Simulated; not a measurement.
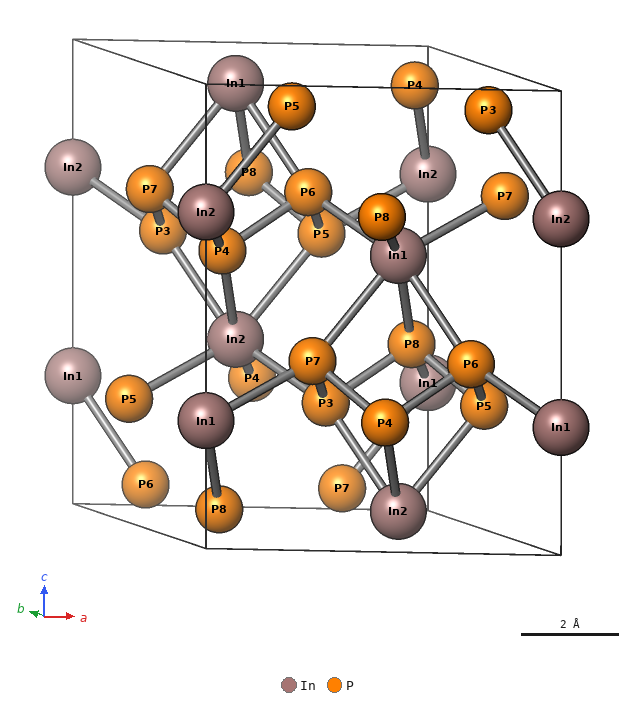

Figure 1. The input geometry (ball-and-stick view of the cell 3 times as large as that of the calculation, set on its symmetry axes, seen slightly off an axis; atoms are numbered from 1 in the order of the input). Near neighbours in the crystal (not all of them lie inside the picture): In has 6 P at 2.62 to 2.84 Å; P has 2 In at 2.62 to 2.84 Å and 2 P at 2.21 Å.

Single-point calculation, with input and output: InP$_{3}$

System: InP$_{3}$ (R-3m, 8 atoms in the cell).
Method: DFT, PBEsol, dispersion d3bjatm, plane waves, PAW, no spin polarisation.

The structure derives from an entry of the Crystallography Open Database. Figures and captions count atoms from 1; the log counts them from 0 in places.

### Input file
```yaml
crystal:
  lattice:
    - [3.6992617503, 2.1357697674, 3.222039092]
    - [-3.6992617503, 2.1357697674, 3.222039092]
    - [0.0, -4.2715395347, 3.2220390921]
  atoms:
    - { symbol: In, position: [0.2755011368, 0.2755011368, 0.2755011368] }
    - { symbol: In, position: [0.7244988632, 0.7244988632, 0.7244988632] }
    - { symbol: P, position: [0.7933208211, 0.2395765264, 0.7933208211] }
    - { symbol: P, position: [0.7933208211, 0.7933208211, 0.2395765264] }
    - { symbol: P, position: [0.2395765264, 0.7933208211, 0.7933208211] }
    - { symbol: P, position: [0.2066791789, 0.7604234736, 0.2066791789] }
    - { symbol: P, position: [0.7604234736, 0.2066791789, 0.2066791789] }
    - { symbol: P, position: [0.2066791789, 0.2066791789, 0.7604234736] }
basis:
  ecutwfc: 420
kpoints:
  mp_grid: { grid: [6, 6, 6] }
hamiltonian:
  xc: pbesol
  dispersion: d3bjatm
scf:
  occupations: { method: gaussian, width: 0.1 }
  eigensolver: { kind: davidson }
output:
  forces: true
  eigenvalues: true
  stress: true
```

Hardware: 2 threads of Intel Xeon @ 2.70GHz, 189 GiB of memory available, shared host.

Command:
```bash
dft run input.yaml --threads 2 --pin off --max-ram 5120MiB --backend cpu --events-out ev --progress --plain --runs-dir out
```

### The program's output
```
Engine: dft, x86_64-unknown-linux-gnu
Pseudopotentials: kind: paw
Pseudopotential: In, paw, valence charge 13, recommended cutoff 420 eV (normal), In.paw
Pseudopotential: P, paw, valence charge 5, recommended cutoff 420 eV (normal), P.paw
Functional definition: PBEsol
  exchange = pbesol_x
  correlation = pbesol_c
Crystal: 8 atoms, lattice volume = 152.740 Å³
Basis set: ecut = 420 eV, 2981 PW (Γ), exchange–correlation on 72×72×72 points (8 copies of the dense FFT grid, shifted against one another)
Bands: 36, of which v1, the nominal top of the filled ones, is band 28 counted from 1 (27 counted from 0)
Symmetry: 12 space group operations
Space group: R-3m (ITA 166), of the structure as read, at distance tolerance 5.3e-5 Å
k-points: 32 of 216
Non-local potential: In, projectors of the file, l = 0: 2, l = 1: 2, l = 2: 2, l = 3: 2
Non-local potential: P, projectors of the file, l = 0: 2, l = 1: 2, l = 2: 2
PAW form: soft (Blöchl's): semilocal exchange-correlation on the pseudo side does not see the compensation charge
PAW frozen core: In, regenerated for the run's functional, and the local potential with it (the file was generated under x = pbe(κ = 0.804, μ = 0.2195149727645171), c = pbe(β = 0.06672455060314922))
PAW frozen core: P, regenerated for the run's functional, and the local potential with it (the file was generated under x = pbe(κ = 0.804, μ = 0.2195149727645171), c = pbe(β = 0.06672455060314922))
PAW one-centre angular grid: In, 590 points (default); XC on 64 Gauss nodes
PAW one-centre angular grid: P, 110 points (default); XC on 64 Gauss nodes
Initial density: superposition of atomic densities (neutral atoms: chi_scale 0, normalization atom), corrected by the library's trained network
Initial wavefunctions: pseudopotential atomic-orbital guess
Functional: x = pbesol(κ = 0.804, μ = 0.12345679012345678), c = pbesol(β = 0.046)
SCF iter   1: F=—  HF=-15494.409675 eV  |F-HF|=—  |Δ(HF+E_count)|=         —  Δρ=4.61e-3  dr2=4.00e-2  ethr=1.77e-3  ⟨swp⟩=12.4  Hψ=6146  notcnv=0
preconditioner: auto → Kerker (q_TF=auto, 2.308 Å⁻¹)  [metal: Δε(μ)=0.061 eV  Ē_g=11.692 eV  σ=0.100 eV  W_gap=0.33  n_scr=26 (ndim 8)  ℏωp=22.5 eV  f_vac=0.000  D(μ)=0.73/eV (n_scr^D=0)]
SCF iter   2: F=—  HF=-15494.403994 eV  |F-HF|=—  |Δ(HF+E_count)|=   5.68e-3  Δρ=2.59e-3  dr2=1.50e-2  ethr=7.14e-5  ⟨swp⟩=3.4  Hψ=2384  notcnv=0  defer=4
iter 3 solved again at ethr=3.99e-7 eV; its pass at ethr=2.69e-5 eV (dr2=2.24e-4 eV) is discarded
SCF iter   3: F=—  HF=-15494.400451 eV  |F-HF|=—  |Δ(HF+E_count)|=   3.54e-3  Δρ=4.84e-4  dr2=2.65e-4  ethr=3.99e-7  ⟨swp⟩=4.8  Hψ=6061  notcnv=0
SCF iter   4: F=—  HF=-15494.400425 eV  |F-HF|=—  |Δ(HF+E_count)|=   2.56e-5  Δρ=2.11e-4  dr2=6.62e-5  ethr=3.99e-7  ⟨swp⟩=3.0  Hψ=2379  notcnv=0
SCF iter   5: F=—  HF=-15494.400434 eV  |F-HF|=—  |Δ(HF+E_count)|=   8.69e-6  Δρ=7.33e-5  dr2=1.07e-5  ethr=1.18e-7  ⟨swp⟩=3.0  Hψ=2226  notcnv=0
SCF iter   6: F=—  HF=-15494.400438 eV  |F-HF|=—  |Δ(HF+E_count)|=   4.06e-6  Δρ=2.70e-5  dr2=1.48e-6  ethr=1.90e-8  ⟨swp⟩=3.5  Hψ=2358  notcnv=0
SCF iter   7: F=-15494.400438 eV  HF=-15494.400438 eV  |F-HF|=1.58e-8  |Δ(HF+E_count)|=   9.65e-8  Δρ=5.34e-6  dr2=4.33e-8  ethr=2.64e-9  ⟨swp⟩=4.0  Hψ=2992  notcnv=0
SCF 1 converged in 7 iterations: F = -15494.400438 eV  dr2 = 4.33e-8
  Residual-converged pass: ⟨swp⟩=4.2  Hψ=3150  notcnv=0  max |occ|·‖R‖ = 6.6e-6 eV (tolerance 6.7e-6 eV)  dr2=4.39e-8  dr2_onsite=7.27e-9  max |Δocc| = 1.5e-8
  greatest PAW one-centre occupation: 0.983 electrons in one spin orbital (limit 2), on the In atom at site 1 (counted from 0), in its partial waves of l = 2
SCF converged after 7 iterations
Free energy (F): -15494.400438 eV
Harris-Foulkes:  -15494.400438 eV  (|F-HF|=1.58e-8)
Internal energy: -15494.396789 eV  (E = F + TS)
E sigma→0 (E₀):  -15494.398613 eV
Entropy (-TS):   -0.003649 eV (-0.456 meV/atom)
Fermi energy:    8.881473 eV
--- Per-component energies (eV) ---
  E_band       = 7.525890
  E_kinetic    = 911.016643
  E_local      = -2784.325585  (includes V_loc(G=0)·N_el)
  E_nonlocal   = 942.320781
  E_hartree    = 1078.944582
  E_xc         = -794.457981
  E_vxc        = -566.078288  (∫ρ·V_xc dr)
  E_paw        = -11494.102073  (= ΣΔE_a)
  E_vpaw       = -653.302799  (= ΣTr[D̂ρ^β])
  E_aug_tail   = 0.000069  (compensation charges beyond the density's cutoff)
  E_ewald      = -3351.994420
  E_disp       = -2.547187  (pairwise vdW)
  E_core_change = 0.748381  (= ΣΔE_core)
  E_smearing   = -0.003649  (= −TS)
  E_closure    = 0.000000  (closes the sum)
  Σ components = -15494.400438   (vs F -15494.400438, Δ=0.00e0)
--- Forces (eV/Å), atoms counted from 1 ---
  atom   1  In     0.00000000    -0.00000000    -0.00647653
  atom   2  In    -0.00000000     0.00000000     0.00647653
  atom   3  P     -0.01079929     0.00623497    -0.01057239
  atom   4  P      0.00000000    -0.01246995    -0.01057239
  atom   5  P      0.01079929     0.00623497    -0.01057239
  atom   6  P      0.01079929    -0.00623497     0.01057239
  atom   7  P     -0.01079929    -0.00623497     0.01057239
  atom   8  P      0.00000000     0.01246995     0.01057239
  max |Σ_I F_I| component: 6.42e-17 eV/Å
--- Stress (GPa, compression-positive) ---
       -1.009123       0.000000       0.000000
        0.000000      -1.009123       0.000000
        0.000000       0.000000      -0.858960
  P = ⅓ Tr σ = -0.9591 GPa (-9.591 kbar)
--- Band table (eV; the first three rows and the last of 32) ---
  k-point 0: bands = ["-5.6413", "-5.6413", "-5.5572", "-5.4821", "-5.4821", "-5.3870", "-5.3623", "-5.3517", "-5.3517", "-5.3256", "-5.3256", "-2.5909", "-2.5909", "0.6297", "0.6297", "0.9129", "1.9812", "3.5643", "3.5643", "4.3933", "5.2356", "5.2356", "5.6765", "6.5197", "6.5197", "6.7722", "8.1375", "8.1375", "8.7393", "8.8580", "10.7500", "11.1333", "11.1333", "12.6645", "13.5720", "13.5720"]
  k-point 1: bands = ["-5.6746", "-5.6295", "-5.4891", "-5.4864", "-5.4431", "-5.3876", "-5.3513", "-5.3506", "-5.3427", "-5.3287", "-5.3041", "-2.8330", "-2.5540", "0.2922", "0.5105", "1.1643", "2.3451", "3.3601", "3.6894", "4.4572", "5.0658", "5.4488", "5.7571", "6.0283", "6.3923", "7.1466", "7.7063", "7.9364", "8.6800", "10.0767", "11.0486", "11.4221", "11.6243", "12.7218", "12.9917", "13.8079"]
  k-point 2: bands = ["-5.6829", "-5.6008", "-5.5083", "-5.4798", "-5.3990", "-5.3874", "-5.3492", "-5.3466", "-5.3368", "-5.3362", "-5.0517", "-3.3711", "-2.4721", "0.1452", "0.2534", "1.1630", "2.9138", "3.3499", "4.0746", "4.2246", "4.6562", "5.2324", "6.1602", "6.1684", "6.3046", "7.0487", "7.5113", "7.5426", "9.6628", "10.7853", "11.3945", "12.1339", "12.2035", "12.3141", "13.1476", "13.3976"]
  k-point 31: bands = ["-5.5662", "-5.4689", "-5.4689", "-5.4492", "-5.4492", "-5.3806", "-5.3806", "-5.3748", "-5.3446", "-5.3446", "-4.2327", "-3.0838", "-3.0838", "-0.8621", "-0.8621", "0.2158", "1.4091", "1.5756", "5.5463", "6.0014", "6.0014", "7.1136", "7.1136", "7.8599", "8.9236", "8.9236", "9.0542", "9.0542", "10.4198", "10.5627", "10.5627", "10.6815", "10.6815", "10.8143", "11.0148", "11.8852"]
```

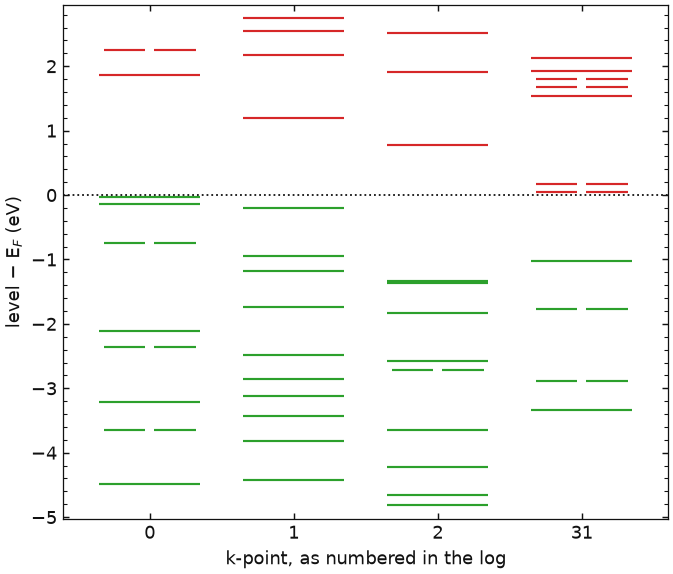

Figure 2. Kohn–Sham levels near the Fermi level (dotted) at the few k-points that the log prints; levels within 0.02 eV of each other stand side by side. The system is metallic on the full mesh.

### Results in brief

| quantity | value |
| --- | --- |
| outcome | converged |
| space group (tolerance 0.01 Å) | R-3m (166) |
| electrons treated | 56 |
| free energy | −15494.4004 eV |
| Fermi energy | 8.881 eV |
| gap on the k-point mesh | none (metallic) |
| pressure | −0.96 GPa |
| largest force (length of the vector) | 0.016 eV/Å |
| wall time | 15 s (CPU time 28 s) |
| peak memory | 0.47 GiB |

### Notes

Settings chosen away from the usual ones: scf.eigensolver.kind set to davidson; hamiltonian.xc set to pbesol (from pbe); hamiltonian.dispersion set to d3bjatm.
